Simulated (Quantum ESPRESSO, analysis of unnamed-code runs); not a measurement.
# MgO (Fm-3m):V_O, the line between charges +2/+1 (Quantum ESPRESSO), part 2 of 2

How strongly does a change of charge (+2/+1) at V_O couple to the lattice of MgO (Fm-3m)? Model: a cell of 54 host atoms with 1 O taken out.

Quantum ESPRESSO 7.5; Quantum ESPRESSO plane-wave DFT, LDA, GBRV 1.5 LDA potentials; two charge states of a defect supercell and the line between their minima.

So far: Starting point; Relaxation at charge +2.

## 3. Relaxation at charge +1

Level of this step: Quantum ESPRESSO plane-wave DFT, LDA, GBRV 1.5 LDA potentials; relaxation of all atoms of a defect supercell at fixed charge in a uniform background (Quantum ESPRESSO).

The state with one electron more starts from the ideal cell with other random displacements.

The input, pw.in:

```
&CONTROL
  calculation = 'relax'
  prefix = 'pwscf'
  outdir = './tmp'
  pseudo_dir = './pseudo'
  tprnfor = .true.
  disk_io = 'low'
  nstep = 90
  forc_conv_thr = 0.00047
  etot_conv_thr = 0.0001
/
&SYSTEM
  ibrav = 0
  nat = 53
  ntyp = 2
  ecutwfc = 45
  ecutrho = 360
  nbnd = 221
  occupations = 'smearing'
  smearing = 'fd'
  degauss = 0.00073499
  nspin = 2
  starting_magnetization(1) = 0.05
  starting_magnetization(2) = 0.0833
  tot_magnetization = 1
  tot_charge = 1
  nosym = .true.
/
&ELECTRONS
  conv_thr = 5d-08
  electron_maxstep = 100
  mixing_beta = 0.3
/
&IONS
  ion_dynamics = 'bfgs'
/
ATOMIC_SPECIES
Mg    24.3050 mg_lda_v1.4.uspp.F.UPF
O     15.9990 o_lda_v1.2.uspp.F.UPF
CELL_PARAMETERS angstrom
   0.0000000000    6.2421889378    6.2421889378
   6.2421889378    0.0000000000    6.2421889378
   6.2421889378    6.2421889378    0.0000000000
ATOMIC_POSITIONS crystal
Mg    -0.0000547095    0.0008653057   -0.0024782813
O      0.1629782750    0.1698539797    0.1668610333
[... 25 atom lines left out ...]
Mg     0.3346801117    0.3317883591    0.6671057937
[... 3 atom lines left out ...]
Mg     0.3303788581    0.6668035108    0.3364010378
[... 1 atom line left out ...]
Mg     0.3332575657    0.6668347102    0.6666139654
[... 9 atom lines left out ...]
Mg     0.6646830628    0.3309512691    0.3343811350
[... 1 atom line left out ...]
Mg     0.6662542381    0.3342635825    0.6673437826
[... 3 atom lines left out ...]
Mg     0.6657231051    0.6667783521    0.3344392191
[... 2 atom lines left out ...]
O      0.8310048189    0.8350961848    0.8318338375
K_POINTS gamma
```

On the command line:

```
$ OMP_NUM_THREADS=1 mpirun -n 4 pw.x -in pw.in > pw.out
```

Output:

```text
[shortened: banners, details of potentials and solvers, and blank lines are left out]
[banner, memory and clock lines left out]
     gamma-point specific algorithms are used
     one sub-group per band group will be used
     bravais-lattice index     =            0
     lattice parameter (alat)  =      16.6821  a.u.
     unit-cell volume          =    3282.7463 (a.u.)^3
     number of atoms/cell      =           53
     number of atomic types    =            2
     number of electrons       =       425.00 (up: 213.00, down: 212.00)
     number of Kohn-Sham states=          221
     kinetic-energy cutoff     =      45.0000  Ry
     charge density cutoff     =     360.0000  Ry
     scf convergence threshold =      5.0E-08
     mixing beta               =       0.3000
     number of iterations used =            8  plain     mixing
     energy convergence thresh.=      1.0E-04
     force convergence thresh. =      4.7E-04
     Exchange-correlation= SLA  PZ   NOGX NOGC
                           (   1   1   0   0   0   0   0)
     nstep                     =           90
     crystal axes: (cart. coord. in units of alat)
               a(1) = (   0.000000   0.707107   0.707107 )
               a(2) = (   0.707107   0.000000   0.707107 )
               a(3) = (   0.707107   0.707107   0.000000 )
     PseudoPot. # 1 for Mg read from file:
     mg_lda_v1.4.uspp.F.UPF
     Pseudo is Ultrasoft, Zval = 10.0
[...]
PseudoPot. # 2 for O  read from file:
     o_lda_v1.2.uspp.F.UPF
     Pseudo is Ultrasoft + core correction, Zval =  6.0
[...]
atomic species   valence    mass     pseudopotential
[...]
number of bfgs steps    =   9
     energy             old  =   -4223.8193228250 Ry
     energy             new  =   -4223.8193488600 Ry
     CASE: energy            _new < energy            _old
     new trust radius        =       0.0026118876 bohr
[...]
ATOMIC_POSITIONS (crystal)
Mg              -0.0002420746        0.0002541953       -0.0003666750
[...]
Self-consistent Calculation
     iteration #  1     ecut=    45.00 Ry     beta= 0.30
     total energy              =   -4223.81936299 Ry
     estimated scf accuracy    <       0.00000640 Ry
     total magnetization       =     1.00 Bohr mag/cell
[...]
iteration #  6     ecut=    45.00 Ry     beta= 0.30
[...]
k = 0.0000 0.0000 0.0000 (  8313 PWs)   bands (ev):
   -63.7622 -63.7605 -63.7600 -63.7596 -63.7587 -63.7584 -63.5576 -63.5541
[...]
k = 0.0000 0.0000 0.0000 (  8313 PWs)   bands (ev):
   -63.7511 -63.7495 -63.7489 -63.7485 -63.7476 -63.7474 -63.5564 -63.5529
[...]
the spin up/dw Fermi energies are    10.7787    8.2907 ev
!    total energy              =   -4223.81936283 Ry
     estimated scf accuracy    <          1.4E-10 Ry
[...]
total magnetization       =     1.00 Bohr mag/cell
     absolute magnetization    =     1.03 Bohr mag/cell
     convergence has been achieved in   6 iterations
     Forces acting on atoms (cartesian axes, Ry/au):
     atom    1 type  1   force =     0.00008323   -0.00005125    0.00021818
[...]
Total force =     0.002126     Total SCF correction =     0.000037
[...]
bfgs converged in  11 scf cycles and  10 bfgs steps
[...]
End of BFGS Geometry Optimization
     Final energy             =   -4223.8193628322 Ry
[...]
ATOMIC_POSITIONS (crystal)
Mg              -0.0002420746        0.0002541953       -0.0003666750
```

Relaxation path:

```
step  energy less that of the first step (eV)
   0                                   0.0000
   1                                  -0.5479
   2                                  -0.8016
   3                                  -0.8446
   4                                  -0.8589
   5                                  -0.8633
   6                                  -0.8649
   7                                  -0.8660
   8                                  -0.8666
   9                                  -0.8669
  10                                  -0.8671
```

The atoms that moved most (Å):

| atom | dx | dy | dz | length |
| --- | --- | --- | --- | --- |
| Mg32 | -0.020 | -0.106 | 0.018 | 0.109 |
| Mg50 | -0.008 | -0.005 | 0.108 | 0.108 |
| Mg28 | 0.006 | -0.015 | -0.100 | 0.101 |
| Mg34 | 0.100 | -0.002 | -0.001 | 0.100 |
| Mg44 | -0.094 | 0.001 | 0.028 | 0.098 |
| Mg46 | -0.010 | 0.095 | -0.002 | 0.096 |
| O31 | 0.029 | 0.062 | -0.009 | 0.069 |
| O45 | -0.023 | -0.035 | -0.030 | 0.052 |

Levels next to the filling edge at the end (bands from 1, the run's own zero):

```
spin  band  energy (eV)  filled by count
  up   209        7.344              yes
  up   210        7.772              yes
  up   211        7.772              yes
  up   212        7.772              yes
  up   213        9.539              yes
  up   214       13.312               no
  up   215       14.770               no
  up   216       14.770               no
  up   217       14.771               no
  up   218       15.613               no
down   208        7.349              yes
down   209        7.349              yes
down   210        7.780              yes
down   211        7.780              yes
down   212        7.780              yes
down   213       10.432               no
down   214       13.404               no
down   215       15.132               no
down   216       15.132               no
down   217       15.132               no
```

From the first step to the last the energy fell by 0.867 eV, and the largest move was 0.11 Å (Mg32 and 1 other atom alike).

## 4. Single points along the line

The straight line between the two minima reduces the change of structure to one coordinate; points past both ends test how harmonic the wells are.

R(λ) = R₀ + λ (R₁ − R₀), centre of mass held: λ = 0 is the minimum of charge +1, λ = 1 that of charge +2. One of the runs, charge +2 at λ = 0:

The input, pw.in:

```
&CONTROL
  calculation = 'scf'
  prefix = 'pwscf'
  outdir = './tmp'
  pseudo_dir = './pseudo'
  tprnfor = .true.
  disk_io = 'low'
/
&SYSTEM
  ibrav = 0
  nat = 53
  ntyp = 2
  ecutwfc = 45
  ecutrho = 360
  nbnd = 220
  occupations = 'smearing'
  smearing = 'fd'
  degauss = 0.00073499
  tot_charge = 2
  nosym = .true.
/
&ELECTRONS
  conv_thr = 5d-08
  electron_maxstep = 100
  mixing_beta = 0.5
  startingpot = 'file'
  startingwfc = 'file'
/
ATOMIC_SPECIES
Mg    24.3050 mg_lda_v1.4.uspp.F.UPF
O     15.9990 o_lda_v1.2.uspp.F.UPF
CELL_PARAMETERS angstrom
   0.0000000000    6.2421889378    6.2421889378
   6.2421889378    0.0000000000    6.2421889378
   6.2421889378    6.2421889378    0.0000000000
ATOMIC_POSITIONS crystal
Mg    -0.0002420746    0.0002541953   -0.0003666750
O      0.1662424529    0.1667742356    0.1660932870
[... 25 atom lines left out ...]
Mg     0.3250057488    0.3254164958    0.6743923061
[... 3 atom lines left out ...]
Mg     0.3249475781    0.6751389068    0.3248435147
[... 1 atom line left out ...]
Mg     0.3249927611    0.6749634353    0.6745410466
[... 9 atom lines left out ...]
Mg     0.6745448949    0.3255979384    0.3247393813
[... 1 atom line left out ...]
Mg     0.6745723487    0.3256274263    0.6743087867
[... 3 atom lines left out ...]
Mg     0.6745842915    0.6751856075    0.3247738365
[... 2 atom lines left out ...]
O      0.8333020260    0.8338921511    0.8331998340
K_POINTS gamma
```

Output:

```text
[shortened: banners, details of potentials and solvers, and blank lines are left out]
[banner, memory and clock lines left out]
     gamma-point specific algorithms are used
     one sub-group per band group will be used
     bravais-lattice index     =            0
     lattice parameter (alat)  =      16.6821  a.u.
     unit-cell volume          =    3282.7463 (a.u.)^3
     number of atoms/cell      =           53
     number of atomic types    =            2
     number of electrons       =       424.00
     number of Kohn-Sham states=          220
     kinetic-energy cutoff     =      45.0000  Ry
     charge density cutoff     =     360.0000  Ry
     scf convergence threshold =      5.0E-08
     mixing beta               =       0.5000
     number of iterations used =            8  plain     mixing
     Exchange-correlation= SLA  PZ   NOGX NOGC
                           (   1   1   0   0   0   0   0)
     crystal axes: (cart. coord. in units of alat)
[...]
Check: negative core charge=   -0.000002
     The initial density is read from file :
     ./tmp/pwscf.save/charge-density
     Self-consistent Calculation
     iteration #  1     ecut=    45.00 Ry     beta= 0.50
     total energy              =   -4207.38448965 Ry
     estimated scf accuracy    <      49.77692420 Ry
     iteration #  2     ecut=    45.00 Ry     beta= 0.50
[...]
total energy              =   -4224.49393423 Ry
     estimated scf accuracy    <       0.00000011 Ry
     iteration # 12     ecut=    45.00 Ry     beta= 0.50
[...]
k = 0.0000 0.0000 0.0000 (  8313 PWs)   bands (ev):
   -64.1372 -64.1355 -64.1344 -64.1336 -64.1329 -64.1325 -63.3577 -63.3539
[...]
the Fermi energy is     8.4110 ev
!    total energy              =   -4224.49393424 Ry
     estimated scf accuracy    <       0.00000002 Ry
[...]
convergence has been achieved in  12 iterations
     Forces acting on atoms (cartesian axes, Ry/au):
     atom    1 type  1   force =     0.00006398   -0.00003151    0.00020983
[...]
Total force =     0.191388     Total SCF correction =     0.000317
```

Energies over each state's relaxed minimum (eV):

```csv
λ,Q (amu½ Å),charge +2,charge +1
-0.4,-0.441,1.0544,0.0841
0,0.000,0.5406,0.0000
0.5,0.551,0.1360,0.1306
1,1.102,0.0000,0.5162
1.4,1.542,0.0886,1.0016
```

## 5. Configuration-coordinate diagram

Each curve is fitted by a parabola E = ½ Ω² Q² through its minimum; S = relaxation energy / ħΩ.

ΔQ = 1.102 amu½ Å, ΔR = 0.236 Å, modal mass 21.9 amu.

```csv
state,ħΩ (meV),relaxation energy (eV),S,largest miss (meV)
charge +2,60.9,0.541,8.88,2.4
charge +1,59.4,0.516,8.69,3.9
```

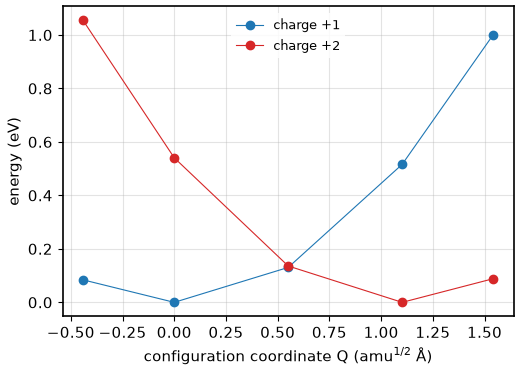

The computed points of both states, each from its own minimum.

## 6. Summary of results

| Item | Value |
| --- | --- |
| ΔQ | 1.10 amu½ Å |
| relaxation energy of charge plus 2 | 0.54 eV |
| relaxation energy of charge plus 1 | 0.52 eV |
| Huang–Rhys factor of charge plus 1 | 8.7 |

What this shows: The change of charge moves the atoms by ΔQ = 1.10 amu½ Å, and the cell's lattice takes up 0.54 eV (charge +2) and 0.52 eV (charge +1). From the minimum of charge +1 to that of charge +2 the largest moves are about 0.08 Å, by 6 Mg atoms, 2.2 Å from the defect's centre. These are differences at fixed charge from uncorrected cell energies; ions beyond the cell can't answer, so in an ionic host they are too small. No level is placed here, since that needs the host's edges and a correction. Limits: one start from small random displacements, which can miss a deeper distorted minimum; one cell of 53 atoms at the zone centre, images 8.8 Å apart; that one point can miss the host's band edges, so a level near an edge may be bound by the sampling alone; LDA makes the gap too small and tends to spread out bound carriers.

[Logs are printed without paths, hosts, clocks, repeated set-up lines and the standing remarks that a program may print on its own settings, such as how far it seeks lower states.]

[Hosts, paths, dates, database ids (printed as entryN), source tags and the programs' standing remarks are cut or masked in the printed files.]
